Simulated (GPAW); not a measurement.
## Optical spectrum of SiC (Moissanite), level by level

How far do the settings move the optical read-outs of SiC (Moissanite)?

Calculated with GPAW 26.7.0; DFT, PBE, plane-wave PAW (GPAW data sets), scalar-relativistic, RPA, optical limit.

**1. The starting structure**

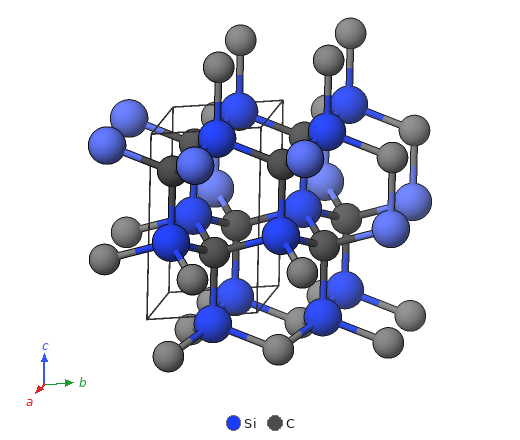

The cell as given, slightly off an axis (silicon blue, carbon dark grey). 2×2×1 cells are drawn. Some periodic images of atoms are drawn too.

As a file:

```cif
data_structure
_symmetry_space_group_name_H-M 'P 1'
_symmetry_Int_Tables_number 1
_cell_length_a 3.0760
_cell_length_b 3.0760
_cell_length_c 5.0480
_cell_angle_alpha 90.000
_cell_angle_beta 90.000
_cell_angle_gamma 120.000
_cell_volume 41.36
loop_
_atom_site_label
_atom_site_type_symbol
_atom_site_fract_x
_atom_site_fract_y
_atom_site_fract_z
_atom_site_occupancy
Si1 Si 0.66667 0.33333 0.50000 1
Si2 Si 0.33333 0.66667 0.00000 1
C3 C 0.66667 0.33333 0.88500 1
C4 C 0.33333 0.66667 0.38500 1
```

**2. Bands for the response**

The response needs many more empty bands than the density does.

This step: DFT, PBE, plane-wave PAW (GPAW data sets), scalar-relativistic, bands at fixed density (GPAW 26.7.0).

The input, nscf.py:

```python
from ase.dft.bandgap import bandgap
from gpaw import GPAW, FermiDirac

calc = GPAW('gs.gpw').fixed_density(kpts={'size': (12, 12, 7), 'gamma': True}, nbands=39, convergence={'bands': 33},
                                    occupations=FermiDirac(0.001), txt='nscf.txt')
print('gap (eV)', bandgap(calc, output=None)[0])
print('direct gap (eV)', bandgap(calc, direct=True, output=None)[0])
print('top band over the Fermi level (eV)', min(calc.get_eigenvalues(kpt=k)[32] for k in range(len(calc.get_ibz_k_points()))) - calc.get_fermi_level())
calc.write('full.gpw', mode='all')
```

Started as:

```console
$ OMP_NUM_THREADS=1 python nscf.py
```

Numbers of over 12 decimals in the logs are rounded to 6 here.

Output:

```text
Diagonalizing LCAO Hamiltonian
Converting LCAO to pw mode
convergence criteria:
- Maximum integral of absolute [eigenst]ate change: 4e-08 eV^2 / valence electron
maximum number of iterations: 150

SCF iterations
|iter     |      energy | eigst |  dens |
|iter:   1||             | +3.34 |       |
|iter:   2||             | +1.85 |       |
|iter:   3||             | +0.74 |       |
[...]
|iter:  12||             | -6.30 |       |
|iter:  13||             | -6.86 |       |
|iter:  14||             | -7.54c|       |
SCF steps: 14
  __  _  _
 | _ |_)|_||  |
 |__||  | ||/\| - 26.7.0

Versions:
  Python: 3.12.14
  ASE:    3.29.0
  Numpy:  2.5.5
  Scipy:  1.18.1
  Libxc:  7.0.0

Input parameters:
  mode=PW(ecut=550.0),
  convergence={'bands': 33},
  gpts=array([18, 18, 28]),
  kpts=MonkhorstPack(size=(12, 12, 7), gamma=True),
  maxiter=150,
  nbands=39,
  occupations=Occupations(name='fermi-dirac', width=0.001, fixmagmom=False),
  parallel={},
  xc=XC(name='PBE')

--- standard output ---
gap (eV) 2.314489
direct gap (eV) 4.070247
top band over the Fermi level (eV) 28.096071
```

The job ended after 2.2 min (1 thread of Arm Neoverse V1, shared host; peak memory 0.28 GiB).

Read-outs, printed or worked out from the files:

| Property | Result |
| --- | --- |
| gap on the k-mesh | 2.314 eV |
| direct gap on the mesh | 4.070 eV |

**3. Dielectric function, RPA**

Local fields let the induced charge screen the field inside the cell, which as a rule lowers ε, most along directions where the density is uneven.

This step: DFT, PBE, plane-wave PAW (GPAW data sets), scalar-relativistic, RPA, optical limit (GPAW 26.7.0).

The input, df.py:

```python
from gpaw.response.df import DielectricFunction

df = DielectricFunction('full.gpw', frequencies={'type': 'nonlinear', 'domega0': 0.03, 'omega2': 8},
                        ecut=70,
                        eta=0.12,
                        nbands=33,
                        txt='df.txt')
for direction in ['x', 'z']:
    df.get_dielectric_function(xc='RPA', direction=direction, filename=f'df_{direction}.csv')
```

Started as:

```console
$ OMP_NUM_THREADS=1 python df.py
```

Output:

```text
Using integrator: PointIntegrator
NonLinearFrequencyDescriptor(from 0.000 to 49.084 eV, 463 points)
Nonperiodic BCs:  [False False False]
Using integrator: PointIntegrator
NonLinearFrequencyDescriptor(from 0.000 to 49.084 eV, 463 points)
Nonperiodic BCs:  [False False False]

Calculating chi0 body with:
    Ground state adapter containing:
    Number of spins: 1
    Number of kpoints: 1008
    Number of irreducible kpoints: 112
    Number of completely occupied states: 8
    Number of partially occupied states: 8

    Linear response parametrization:
    q_c: [0.0, 0.0, 0.0]
[...]
Calculating chi0 optical extensions with:
    Ground state adapter containing:
    Number of spins: 1
    Number of kpoints: 1008
    Number of irreducible kpoints: 112
    Number of completely occupied states: 8
    Number of partially occupied states: 8

    Linear response parametrization:
    Number of frequency points: 463
    Planewave cutoff: 70.0
    Number of bands: 33
    Number of planewaves: 55
    Broadening (eta): 0.12
Integrating chi0 head and wings.

Symmetries of q_c:
    Direct symmetries (Uq -> q): 6
    Indirect symmetries (TUq -> q): 6
In total 12 allowed symmetries.

112 groups of equivalent kpoints. 88.888889% reduction.

Integral kind: spectral function wings
```

Elapsed: 14 s, on 1 thread; peak memory 0.29 GiB.

Read-outs, printed or worked out from the files:

```
electronic dielectric constant ε∞, mean over x, y and z (by symmetry where fewer were run) : 6.757
main peak of Im epsilon, first axis                                                        : 6.274 eV
```

The Im ε has structure finer than the step of the table below, so its rows give means over 1 eV, whole bins alone (the curve runs from 0 to 14.0 eV). Peaks (eV: height): E ∥ x 6.3: 16.6, 7.4: 15.7; E ∥ z 5.2: 11.6, 5.8: 13.7, 6.3: 15.8.

Values under the direct gap are tails of Lorentzian lines. Im ε against photon energy; means over each step:

| photon energy (eV) | E ∥ x | E ∥ z |
| --- | --- | --- |
| 1 | 0.0252 | 0.0328 |
| 2 | 0.0582 | 0.0778 |
| 3 | 0.115 | 0.165 |
| 4 | 0.274 | 0.490 |
| 5 | 2.06 | 6.33 |
| 6 | 11.2 | 13.2 |
| 7 | 14.1 | 14.3 |
| 8 | 10.9 | 11.1 |
| 9 | 9.08 | 7.61 |
| 10 | 5.63 | 5.13 |
| 11 | 4.52 | 3.60 |
| 12 | 2.94 | 2.91 |
| 13 | 2.24 | 2.25 |

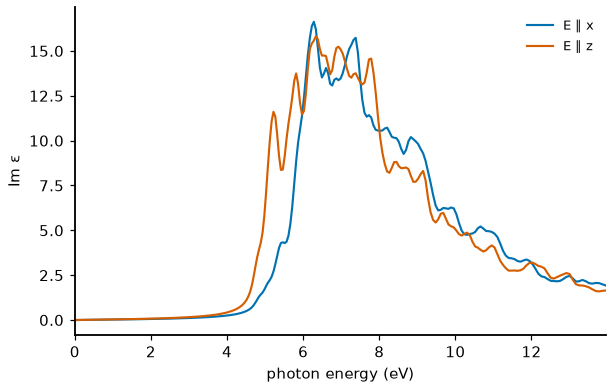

Im ε, plotted against photon energy.

**4. Scissors of 2 eV**

A scissors shift moves all empty bands up rigidly, as a cheap stand-in for the quasiparticle correction.

df.py, as its differences from that of step 3:

```diff
@@ -6,2 +6,3 @@
                         nbands=33,
+                        eshift=2,
                         txt='df.txt')
```

Started as:

```console
$ OMP_NUM_THREADS=1 python df.py
```

Output:

```text
Using integrator: PointIntegrator
NonLinearFrequencyDescriptor(from 0.000 to 49.084 eV, 463 points)
Nonperiodic BCs:  [False False False]
Using integrator: PointIntegrator
NonLinearFrequencyDescriptor(from 0.000 to 49.084 eV, 463 points)
Nonperiodic BCs:  [False False False]

Calculating chi0 body with:
    Ground state adapter containing:
    Number of spins: 1
    Number of kpoints: 1008
    Number of irreducible kpoints: 112
    Number of completely occupied states: 8
    Number of partially occupied states: 8

    Linear response parametrization:
    q_c: [0.0, 0.0, 0.0]
[...]
Calculating chi0 optical extensions with:
    Ground state adapter containing:
    Number of spins: 1
    Number of kpoints: 1008
    Number of irreducible kpoints: 112
    Number of completely occupied states: 8
    Number of partially occupied states: 8

    Linear response parametrization:
    Number of frequency points: 463
    Planewave cutoff: 70.0
    Number of bands: 33
    Number of planewaves: 55
    Broadening (eta): 0.12
Integrating chi0 head and wings.

Symmetries of q_c:
    Direct symmetries (Uq -> q): 6
    Indirect symmetries (TUq -> q): 6
In total 12 allowed symmetries.

112 groups of equivalent kpoints. 88.888889% reduction.

Integral kind: spectral function wings
```

Wall time 14 s (1 thread); peak memory 0.29 GiB.

Read-outs, printed or worked out from the files:

| Property | Result |
| --- | --- |
| electronic dielectric constant ε∞, mean over x, y and z (by symmetry where fewer were run) | 5.583 |
| main peak of Im epsilon, first axis | 8.272 eV |

The Im ε, E ∥ x has structure finer than the step of the table below, so its rows give means over 1 eV, whole bins alone (the curve runs from 0 to 14.0 eV). Peaks (eV: height): base run 6.3: 16.6, 7.4: 15.7; scissors of 2 eV 8.3: 16.6, 9.3: 15.8.

The runs together, line E ∥ x. Table of Im ε, E ∥ x by photon energy; means over each step:

| photon energy (eV) | base run | scissors of 2 eV |
| --- | --- | --- |
| 1 | 0.0252 | 0.0117 |
| 2 | 0.0582 | 0.0253 |
| 3 | 0.115 | 0.0435 |
| 4 | 0.274 | 0.0720 |
| 5 | 2.06 | 0.126 |
| 6 | 11.2 | 0.283 |
| 7 | 14.1 | 2.07 |
| 8 | 10.9 | 11.2 |
| 9 | 9.08 | 14.2 |
| 10 | 5.63 | 11.0 |
| 11 | 4.52 | 9.14 |
| 12 | 2.94 | 5.68 |
| 13 | 2.24 | 4.56 |

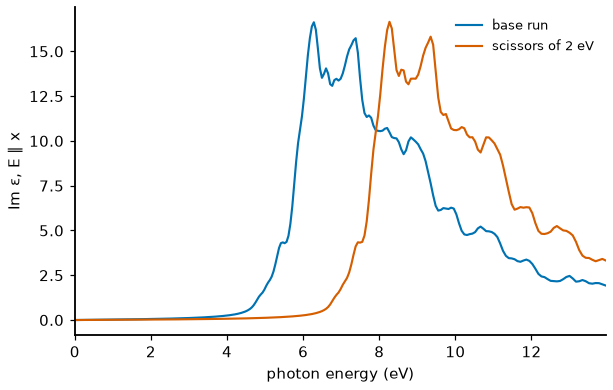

Im ε, E ∥ x against photon energy.

ε∞ goes from 6.76 to 5.58 and the main peak goes from 6.27 to 8.27 eV, at about the same cost with the bands' step included (this step alone took 14 s, against 14 s).

**5. Scissors of 3 eV**

The gap is opened by hand; the transitions move up and the static response falls.

df.py, as its differences from that of step 4:

```diff
@@ -6,3 +6,3 @@
                         nbands=33,
-                        eshift=2,
+                        eshift=3,
                         txt='df.txt')
```

Started as:

```console
$ OMP_NUM_THREADS=1 python df.py
```

Output:

```text
Using integrator: PointIntegrator
NonLinearFrequencyDescriptor(from 0.000 to 49.084 eV, 463 points)
Nonperiodic BCs:  [False False False]
Using integrator: PointIntegrator
NonLinearFrequencyDescriptor(from 0.000 to 49.084 eV, 463 points)
Nonperiodic BCs:  [False False False]

Calculating chi0 body with:
    Ground state adapter containing:
    Number of spins: 1
    Number of kpoints: 1008
    Number of irreducible kpoints: 112
    Number of completely occupied states: 8
    Number of partially occupied states: 8

    Linear response parametrization:
    q_c: [0.0, 0.0, 0.0]
[...]
Calculating chi0 optical extensions with:
    Ground state adapter containing:
    Number of spins: 1
    Number of kpoints: 1008
    Number of irreducible kpoints: 112
    Number of completely occupied states: 8
    Number of partially occupied states: 8

    Linear response parametrization:
    Number of frequency points: 463
    Planewave cutoff: 70.0
    Number of bands: 33
    Number of planewaves: 55
    Broadening (eta): 0.12
Integrating chi0 head and wings.

Symmetries of q_c:
    Direct symmetries (Uq -> q): 6
    Indirect symmetries (TUq -> q): 6
In total 12 allowed symmetries.

112 groups of equivalent kpoints. 88.888889% reduction.

Integral kind: spectral function wings
```

Run time: 14 s. Hardware: 1 thread; peak memory 0.29 GiB.

Read-outs, printed or worked out from the files:

* electronic dielectric constant ε∞, mean over x, y and z (by symmetry where fewer were run): 5.166
* main peak of Im epsilon, first axis: 9.273 eV

The Im ε, E ∥ x has structure finer than the step of the table below, so its rows give means over 1 eV, whole bins alone (the curve runs from 0 to 14.0 eV). Peaks (eV: height): base run 6.3: 16.6, 7.4: 15.7; scissors of 3 eV 9.3: 16.7, 10.4: 15.8.

The runs together, line E ∥ x. Im ε, E ∥ x against photon energy; means over each step:

| photon energy (eV) | base run | scissors of 3 eV |
| --- | --- | --- |
| 1 | 0.0252 | 0.00855 |
| 2 | 0.0582 | 0.0182 |
| 3 | 0.115 | 0.0303 |
| 4 | 0.274 | 0.0475 |
| 5 | 2.06 | 0.0753 |
| 6 | 11.2 | 0.129 |
| 7 | 14.1 | 0.286 |
| 8 | 10.9 | 2.07 |
| 9 | 9.08 | 11.3 |
| 10 | 5.63 | 14.2 |
| 11 | 4.52 | 11.0 |
| 12 | 2.94 | 9.16 |
| 13 | 2.24 | 5.69 |

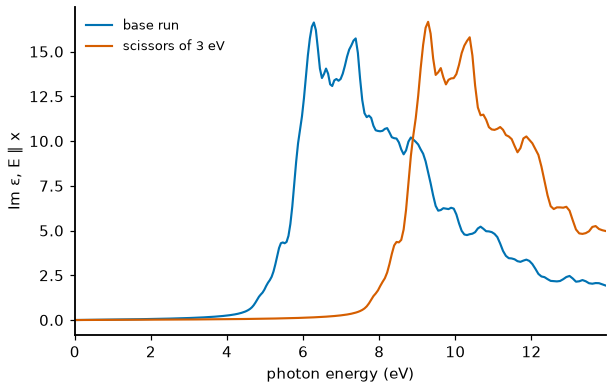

Im ε, E ∥ x against photon energy.

ε∞ goes from 6.76 to 5.17 and the main peak goes from 6.27 to 9.27 eV, at about the same cost with the bands' step included (this step alone took 14 s, against 14 s).

**6. ALDA kernel**

The adiabatic LDA kernel adds short-range exchange and correlation to the response; in crystals it binds no excitons.

This step: DFT, PBE, plane-wave PAW (GPAW data sets), scalar-relativistic, linear-response TDDFT with the ALDA kernel, optical limit (GPAW 26.7.0).

The input, df.py:

```python
from gpaw.response.df import DielectricFunction

df = DielectricFunction('full.gpw', frequencies={'type': 'nonlinear', 'domega0': 0.03, 'omega2': 8},
                        ecut=70,
                        eta=0.12,
                        nbands=33,
                        txt='df.txt')
for direction in ['x', 'z']:
    df.get_dielectric_function(xc='ALDA', direction=direction, filename=f'df_{direction}.csv')
```

Started as:

```console
$ OMP_NUM_THREADS=1 python df.py
```

Output:

```text
Using integrator: PointIntegrator
NonLinearFrequencyDescriptor(from 0.000 to 49.084 eV, 463 points)
Nonperiodic BCs:  [False False False]
Using integrator: PointIntegrator
NonLinearFrequencyDescriptor(from 0.000 to 49.084 eV, 463 points)
Nonperiodic BCs:  [False False False]

Calculating chi0 body with:
    Ground state adapter containing:
    Number of spins: 1
    Number of kpoints: 1008
    Number of irreducible kpoints: 112
    Number of completely occupied states: 8
    Number of partially occupied states: 8

    Linear response parametrization:
    q_c: [0.0, 0.0, 0.0]
[...]
Calculating chi0 optical extensions with:
    Ground state adapter containing:
    Number of spins: 1
    Number of kpoints: 1008
    Number of irreducible kpoints: 112
    Number of completely occupied states: 8
    Number of partially occupied states: 8

    Linear response parametrization:
    Number of frequency points: 463
    Planewave cutoff: 70.0
    Number of bands: 33
    Number of planewaves: 55
    Broadening (eta): 0.12
Integrating chi0 head and wings.

Symmetries of q_c:
    Direct symmetries (Uq -> q): 6
    Indirect symmetries (TUq -> q): 6
In total 12 allowed symmetries.

112 groups of equivalent kpoints. 88.888889% reduction.

Integral kind: spectral function wings
```

Wall time 18 s (1 thread); peak memory 0.52 GiB.

This step gave:

```
electronic dielectric constant ε∞, mean over x, y and z (by symmetry where fewer were run) : 6.988
main peak of Im epsilon, first axis                                                        : 6.254 eV
```

The Im ε, E ∥ x has structure finer than the step of the table below, so its rows give means over 0.5 eV, whole bins alone (the curve runs from 0 to 14.0 eV). Peaks (eV: height): base run 6.28: 16.6, 7.38: 15.7; ALDA kernel 6.23: 18.5.

The runs together, line E ∥ x. Table of Im ε, E ∥ x by photon energy; means over each step:

| photon energy (eV) | base run | ALDA kernel |
| --- | --- | --- |
| 0.5 | 0.0121 | 0.0131 |
| 1.0 | 0.0250 | 0.0271 |
| 1.5 | 0.0397 | 0.0430 |
| 2.0 | 0.0575 | 0.0624 |
| 2.5 | 0.0807 | 0.0878 |
| 3.0 | 0.113 | 0.124 |
| 3.5 | 0.164 | 0.180 |
| 4.0 | 0.256 | 0.283 |
| 4.5 | 0.545 | 0.610 |
| 5.0 | 1.83 | 2.08 |
| 5.5 | 4.53 | 5.27 |
| 6.0 | 12.2 | 14.1 |
| 6.5 | 14.4 | 15.7 |
| 7.0 | 13.9 | 15.1 |
| 7.5 | 13.5 | 13.8 |
| 8.0 | 10.7 | 11.0 |
| 8.5 | 9.90 | 10.1 |
| 9.0 | 9.68 | 9.68 |
| 9.5 | 6.80 | 6.67 |
| 10.0 | 5.75 | 5.61 |
| 10.5 | 4.94 | 4.83 |
| 11.0 | 4.71 | 4.48 |
| 11.5 | 3.44 | 3.31 |
| 12.0 | 3.05 | 2.94 |
| 12.5 | 2.26 | 2.18 |
| 13.0 | 2.30 | 2.23 |
| 13.5 | 2.11 | 2.03 |

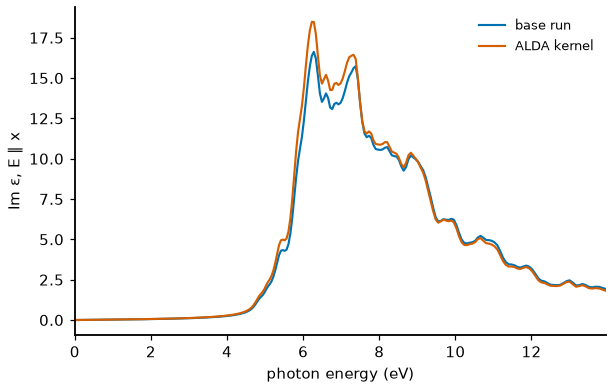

Im ε, E ∥ x, plotted against photon energy.

ε∞ goes from 6.76 to 6.99 and the main peak goes from 6.27 to 6.25 eV, at about the same cost with the bands' step included (this step alone took 18 s, against 14 s).

**7. ALDA kernel with scissors of 0.5 eV**

ALDA on top of RPA lets exchange and correlation respond too.

df.py, as its differences from that of step 6:

```diff
@@ -6,2 +6,3 @@
                         nbands=33,
+                        eshift=0.5,
                         txt='df.txt')
```

Started as:

```console
$ OMP_NUM_THREADS=1 python df.py
```

Output:

```text
Using integrator: PointIntegrator
NonLinearFrequencyDescriptor(from 0.000 to 49.084 eV, 463 points)
Nonperiodic BCs:  [False False False]
Using integrator: PointIntegrator
NonLinearFrequencyDescriptor(from 0.000 to 49.084 eV, 463 points)
Nonperiodic BCs:  [False False False]

Calculating chi0 body with:
    Ground state adapter containing:
    Number of spins: 1
    Number of kpoints: 1008
    Number of irreducible kpoints: 112
    Number of completely occupied states: 8
    Number of partially occupied states: 8

    Linear response parametrization:
    q_c: [0.0, 0.0, 0.0]
[...]
Calculating chi0 optical extensions with:
    Ground state adapter containing:
    Number of spins: 1
    Number of kpoints: 1008
    Number of irreducible kpoints: 112
    Number of completely occupied states: 8
    Number of partially occupied states: 8

    Linear response parametrization:
    Number of frequency points: 463
    Planewave cutoff: 70.0
    Number of bands: 33
    Number of planewaves: 55
    Broadening (eta): 0.12
Integrating chi0 head and wings.

Symmetries of q_c:
    Direct symmetries (Uq -> q): 6
    Indirect symmetries (TUq -> q): 6
In total 12 allowed symmetries.

112 groups of equivalent kpoints. 88.888889% reduction.

Integral kind: spectral function wings
```

Wall time 18 s (1 thread); peak memory 0.52 GiB.

Read-outs, printed or worked out from the files:

| Item | Value |
| --- | --- |
| electronic dielectric constant ε∞, mean over x, y and z (by symmetry where fewer were run) | 6.614 |
| main peak of Im epsilon, first axis | 6.750 eV |

(Part 1 of 2 ends here.)

[Machine, clock and banner lines and Python warnings are left out of the logs.]

[Logs are printed without paths, hosts, clocks, repeated set-up lines and the standing remarks that a program may print on its own settings, such as how far it seeks lower states.]

[Hosts, paths, dates, database ids (printed as entryN), source tags and the programs' standing remarks are cut or masked in the printed files.]
